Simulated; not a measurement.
# Simulated XPS, UPS and emission spectra of RbNO3, part 3 of 3

What would valence photoemission of RbNO3 look like, and what sets its shape?

DFT, PBEsol, plane-wave PAW, default files, scalar-relativistic (the session's first sound run).

So far. Step 2 (Self-consistent run, DOS and bands): At this level the gap is 3.03 eV on the path. Step 4 (With LDA): At this level the gap is 2.92 eV on the path.

### 5. Another try

In this try the input is made faulty on purpose, to show what that does.

This step: DFT, PBEsol, plane-wave PAW, default files, scalar-relativistic; changed: crystal.lattice = [[1.97380655, 1.13957774, 2.42218644], [-1.97380655, 1.13957774, 2.42218644], [0.0, -2.27915549, 2.42218644]], scf.max_iter = 100.

The cell differs from the one that the last finished run ended in (a 4.751 → 3.326 Å, b 4.751 → 3.326 Å, c 4.751 → 3.326 Å).

Input file input.yaml:

```yaml
crystal:
  lattice:
    - [1.97380655, 1.13957774, 2.42218644]
    - [-1.97380655, 1.13957774, 2.42218644]
    - [0.0, -2.27915549, 2.42218644]
  atoms:
    - { symbol: Rb, position: [0.505086, 0.505086, 0.505086] }
    - { symbol: O, position: [0.0951, 0.0951, 0.705558] }
    - { symbol: O, position: [0.705558, 0.0951, 0.0951] }
    - { symbol: O, position: [0.0951, 0.705558, 0.0951] }
    - { symbol: "N", position: [0.966257, 0.966257, 0.966257] }
kpoints:
  mp_grid: { grid: [6, 6, 6] }
scf:
  occupations: { method: fermi_dirac, width: 0.02 }
  n_extra_bands: 14
  max_iter: 100
hamiltonian:
  xc: pbesol
  pseudopotentials: { kind: paw }
output:
  forces: true
  stress: true
  dos:
    projected: true
    de: 0.05
    e_range: [-30, 12]
    nscf_kmesh: { grid: [10, 10, 10] }
```

On the command line:

```sh
dft run input.yaml --threads 2 --pin off --max-ram 4096MiB --backend cpu --events-out ev --progress --plain --runs-dir out
```

Numbers of over 12 decimals in the logs are rounded to 6 here.

The program printed:

```text
[...]
Crystal: 5 atoms, lattice volume = 32.689 Å³
Basis set: ecut = 420 eV, 645 PW (Γ), exchange–correlation on 48×48×48 points (8 copies of the dense FFT grid, shifted against one another)
Bands: 30, of which v1, the nominal top of the filled ones, is band 16 counted from 1 (15 counted from 0)
Symmetry: 6 space group operations
[...]
k-points: 32 of 216 (time reversal used)
[...]
SCF iter   1: F=—  HF=-5227.419491 eV  |F-HF|=—  |Δ(HF+E_count)|=         —  Δρ=6.24e-2  dr2=5.51e-1  ethr=1.77e-3  ⟨swp⟩=7.3  Hψ=5657  notcnv=0  defer=61
[...]
SCF iter   7: F=-5227.364656 eV  HF=-5227.364656 eV  |F-HF|=3.63e-9  |Δ(HF+E_count)|=   1.50e-7  Δρ=1.06e-5  dr2=1.83e-8  ethr=3.13e-10  ⟨swp⟩=12.7  Hψ=6000  notcnv=0
SCF 1 converged in 7 iterations: F = -5227.364656 eV  dr2 = 1.83e-8
[...]
SCF converged after 7 iterations
Free energy (F): -5227.364656 eV
[...]
Internal energy: -5227.364656 eV  (E = F + TS)
E sigma→0 (E₀):  -5227.364656 eV
Fermi energy:    18.298493 eV
[...]
--- Forces (eV/Å), atoms counted from 1 ---
  atom   1  Rb    -0.00000000    -0.00000000     5.47741578
  atom   2  O      0.00000000   102.62838708    -2.56204457
  atom   3  O    -88.87879036   -51.31419354    -2.56204467
  atom   4  O     88.87879036   -51.31419354    -2.56204467
  atom   5  N     -0.00000000    -0.00000000     2.20859248
  max |Σ_I F_I| component: 1.26e-4 eV/Å
--- Stress (GPa, compression-positive) ---
      871.747614      -0.000000      -0.000000
       -0.000000     871.747614       0.000000
       -0.000000       0.000000     161.381349
  P = ⅓ Tr σ = 634.9589 GPa (6349.589 kbar)
--- Band table (eV; the first three rows and the last of 32) ---
  k-point 0: bands = [... 12 lower, 9.9789, 13.4508, 13.4508, 16.1653, 22.1432, 23.0389, 26.1120, 26.1120, ... 10 higher]
  k-point 1: bands = [... 12 lower, 10.8175, 13.2747, 13.5929, 15.7480, 21.7962, 24.1592, 26.3355, 26.5370, ... 10 higher]
  k-point 2: bands = [... 12 lower, 12.0737, 13.0828, 13.8444, 15.0515, 22.1556, 24.7079, 26.0213, 27.3300, ... 10 higher]
  k-point 31: bands = [... 12 lower, 11.6504, 14.2972, 14.2972, 16.5451, 21.4202, 25.4398, 27.3974, 27.3974, ... 10 higher]
```

The job ended after 7.9 s (2 threads of Arm Neoverse V1, shared host; peak memory 0.31 GiB).

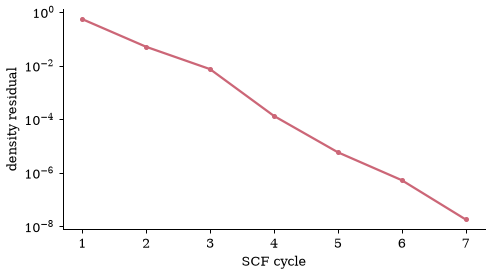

Residual by cycle in this run.

The run finished. A setting was moved off its sound value on purpose, so it serves as a test and not as the result.

The fault put into the input: a lattice far too small (crystal.lattice).

Side by side:

```tsv
quantity	this run	sound run	difference
free energy (eV)	-5227.4	-5275.8	48.4
energy at zero smearing (eV)	-5227.4	-5275.8	48.4
Fermi energy (eV)	18.298	2.9538	15.3
pressure (GPa)	634.96	-2.0943	637
gap on the k-mesh (eV)	3.5015	3.0304	0.471
share of occupied states in no projected shell (of the occupied states in the window)	0.0142	0.0065	0.00770
```

The pressure changes sign: 635 GPa against -2.09 GPa.

### 6. Other settings

This step: DFT, PBEsol, plane-wave PAW, default files, scalar-relativistic; changed: scf.eigensolver.kind = "davidson", basis.precision = "f64".

Some settings are changed to see whether the read-outs move.

input.yaml, the sections that differ from step 5:

```yaml
crystal:
  lattice:
    - [2.8197236477, 1.627968207, 3.4602663446]
    - [-2.8197236477, 1.627968207, 3.4602663446]
    - [0.0, -3.255936414, 3.4602663446]
  atoms:
    - { symbol: Rb, position: [0.505086, 0.505086, 0.505086] }
    - { symbol: O, position: [0.0951, 0.0951, 0.705558] }
    - { symbol: O, position: [0.705558, 0.0951, 0.0951] }
    - { symbol: O, position: [0.0951, 0.705558, 0.0951] }
    - { symbol: "N", position: [0.966257, 0.966257, 0.966257] }
scf:
  occupations: { method: fermi_dirac, width: 0.02 }
  n_extra_bands: 14
  eigensolver: { kind: davidson }
basis:
  precision: f64
# kpoints, hamiltonian, output: as in step 5
```

The program printed:

```text
[...]
Crystal: 5 atoms, lattice volume = 95.304 Å³
Basis set: ecut = 420 eV, 1883 PW (Γ), exchange–correlation on 64×64×64 points (8 copies of the dense FFT grid, shifted against one another)
Bands: 30, of which v1, the nominal top of the filled ones, is band 16 counted from 1 (15 counted from 0)
Symmetry: 6 space group operations
[...]
k-points: 32 of 216 (time reversal used)
[...]
SCF iter   1: F=—  HF=-5275.810359 eV  |F-HF|=—  |Δ(HF+E_count)|=         —  Δρ=6.32e-3  dr2=2.34e-2  ethr=1.77e-3  ⟨swp⟩=10.6  Hψ=5264  notcnv=0
[...]
SCF iter   7: F=-5275.805455 eV  HF=-5275.805455 eV  |F-HF|=5.69e-9  |Δ(HF+E_count)|=   1.62e-7  Δρ=1.49e-6  dr2=2.96e-9  ethr=3.27e-10  ⟨swp⟩=3.0  Hψ=1837  notcnv=0  defer=1
SCF 1 converged in 7 iterations: F = -5275.805455 eV  dr2 = 2.96e-9
  Residual-converged pass: ⟨swp⟩=3.0  Hψ=1748  notcnv=0  max |occ|·‖R‖ = 6.3e-6 eV (tolerance 6.7e-6 eV)  dr2=3.01e-9  dr2_onsite=1.36e-10  max |Δocc| = 0.0e0
[...]
SCF converged after 7 iterations
Free energy (F): -5275.805455 eV
[...]
Internal energy: -5275.805455 eV  (E = F + TS)
E sigma→0 (E₀):  -5275.805455 eV
Fermi energy:    2.953866 eV
[...]
--- Forces (eV/Å), atoms counted from 1 ---
  atom   1  Rb    -0.00000000    -0.00000000     0.10883413
  atom   2  O      0.00000000    -0.69017833    -0.02207441
  atom   3  O      0.59771197     0.34508917    -0.02207441
  atom   4  O     -0.59771197     0.34508917    -0.02207441
  atom   5  N     -0.00000000    -0.00000000    -0.04263032
  max |Σ_I F_I| component: 1.94e-5 eV/Å
--- Stress (GPa, compression-positive) ---
       -2.820689       0.000000      -0.000000
        0.000000      -2.820689       0.000000
       -0.000000       0.000000      -0.641362
  P = ⅓ Tr σ = -2.0942 GPa (-20.942 kbar)
--- Band table (eV; the first three rows and the last of 32) ---
  k-point 0: bands = [... 12 lower, -0.4753, -0.4369, -0.4369, 1.3755, 4.9201, 6.1138, 9.4816, 9.4816, ... 10 higher]
  k-point 1: bands = [... 12 lower, -0.5384, -0.3916, -0.3764, 1.3183, 4.8922, 6.4785, 9.3454, 9.6598, ... 10 higher]
  k-point 2: bands = [... 12 lower, -0.5968, -0.3244, -0.3006, 1.2049, 4.8646, 7.3357, 9.0237, 10.0576, ... 10 higher]
  k-point 31: bands = [... 12 lower, -0.5704, -0.1681, -0.1681, 1.4279, 4.4584, 8.3547, 9.5053, 10.4392, ... 10 higher]
```

Elapsed: 19 s, on 2 threads; peak memory 0.41 GiB.

Numbers from this step:

- free energy: -5275.8055 eV
- Fermi energy: 2.954 eV
- pressure: -2.094 GPa
- gap on the k-mesh: 3.030 eV
- share of occupied states in no projected shell: 0.0065 of the occupied states in the window

This run's widths, added to any smearing of the DOS itself: Gaussian 0.1 eV, Lorentzian 0.1 eV plus 0.08 an eV of depth. The intensity by binding energy, zero at the valence-band maximum; values in % of the maximum within 13 eV:

```tsv
binding energy (eV)	100 eV	1486.7 eV	5414.7 eV
0	20.5	2.99	0.879
2	85.9	11.8	2.97
4	1.53	1.45	1.26
6	4.80	5.61	4.71
8	14.9	40.3	38.9
10	7.87	19.1	17.0
12	0.984	2.52	2.40
14	0.623	1.35	1.32
16	0.807	1.44	1.36
18	2.27	3.32	2.71
20	11.9	15.6	10.9
22	2.40	5.30	6.68
24	3.95	17.6	29.6
26	4.56	10.5	13.6
```

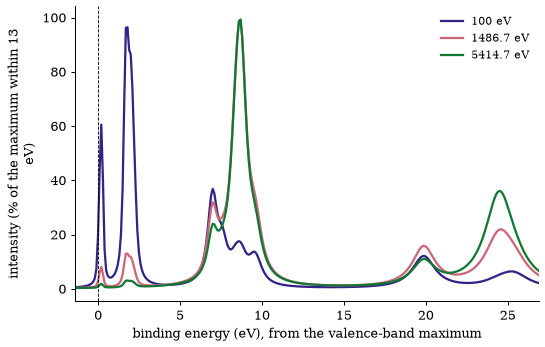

Intensity, plotted against binding energy.

Maxima picked by a test of local sharpness, so broad peaks and shoulders can be missing; peaks within 0.45 eV of a curve's cut are left out. Valence peaks, by row:

```tsv
photon energy (eV)	binding energy (eV)	height (% of the maximum within 13 eV)	main shell	its share (%)
100	25.22	6.452	O 2s	34.74
100	19.87	12.16	O 2s	65.99
100	9.521	13.78	O 2p	38.5
100	8.621	17.58	Rb 4p	43.41
100	7.021	36.96	O 2p	59.96
100	1.971	87.81	O 2p	99.7
100	1.721	100	O 2p	99.79
100	0.2214	61	O 2p	99.78
1487	24.57	21.97	Rb 4s	79.17
1487	19.87	15.88	O 2s	90.51
1487	8.671	100	Rb 4p	93.59
1487	7.021	32.09	O 2s	48.24
1487	1.971	12.02	O 2p	92.57
1487	1.721	13.45	O 2p	94.29
1487	0.2214	8.197	O 2p	94.37
5415	24.52	36.12	Rb 4s	92.46
5415	19.92	11.03	O 2s	82.44
5415	8.671	100	Rb 4p	96.19
5415	7.021	24.16	Rb 4p	55.7
```

Spectra as before, but with a recipe of its own (widths, and in some runs the light), which changes peak heights and what is resolved: Gaussian 0.1 eV, Lorentzian 0.1 eV plus 0.08 times the binding energy, unpolarised light, analyser at 45°, Fermi edge at 77 K; some photon energies differ too.

The two runs compared:

```tsv
quantity	this run	base run	difference
gap on the k-mesh (eV)	3.0304	3.0304	-1.5e-5
```

The gap on the k-mesh moves by 0.00 eV at most against the base run, and the converged energy is the same to the last digits.

### 7. Outcome

| Quantity | Value |
| --- | --- |
| least gap on the mesh and the path | 3.03 eV |
| strongest listed peak within 13 eV of the zero, at 1486.7 eV | 8.6 eV binding, mostly Rb 4p |
| PBEsol (28 s on 2 threads) | gap 3.03 eV, highest Al Kα peak within 13 eV at 8.6 eV (Rb 4p) |
| spin–orbit (3 min on 2 threads) | gap 3.03 eV, highest Al Kα peak within 13 eV at 8.4 eV (Rb 4p) |
| LDA (28 s on 2 threads) | gap 2.92 eV, highest Al Kα peak within 13 eV at 8.6 eV (Rb 4p) |
| other settings (19 s on 2 threads) | gap 3.03 eV, highest Al Kα peak within 13 eV at 8.7 eV (Rb 4p) |

What this shows: RbNO3 is an insulator or semiconductor at the base level (gap 3.03 eV), and its valence spectrum changes with photon energy as the shells' cross sections do. At 1486.7 eV the valence spectrum has its highest listed peaks within 13 eV at 7.1 eV (mixed, O 2s leading) and 8.6 eV (Rb 4p). The shell named is the one with most of the intensity, cross sections included, not always the one with most states there. With spin-orbit coupling on, the gap on the path stays within 0.02 eV. With LDA, the gap on the path moves from 3.03 to 2.92 eV. At 40.8 eV the area is led by O 2p (72 %), at 9251.7 eV by Rb 4p (44 %). Kohn–Sham levels aren't quasiparticle energies, so peak positions are approximate. Each run has its own recipe for the spectra (widths, photon energies, in some runs the light), so peak heights and places can differ between runs for that reason too. The structure comes from a computed Materials Project entry, not from a measurement. Semilocal Kohn–Sham gaps are too small as a rule. Runs of this task that aren't shown: a run on the same cell and settings as one shown.

[Logs are printed without paths, hosts, clocks, repeated set-up lines and the standing remarks that a program may print on its own settings, such as how far it seeks lower states.]

[Hosts, paths, dates, database ids (printed as entryN), source tags and the programs' standing remarks are cut or masked in the printed files.]

[Maps of the electrostatic potential energy from the program leave out the sawtooth potential of an applied field or a dipole correction, so their vacuum need not be flat; work functions include it.]

[Peak lists hold at most the 14 tallest peaks of each spectrum; further lines can be left out.]
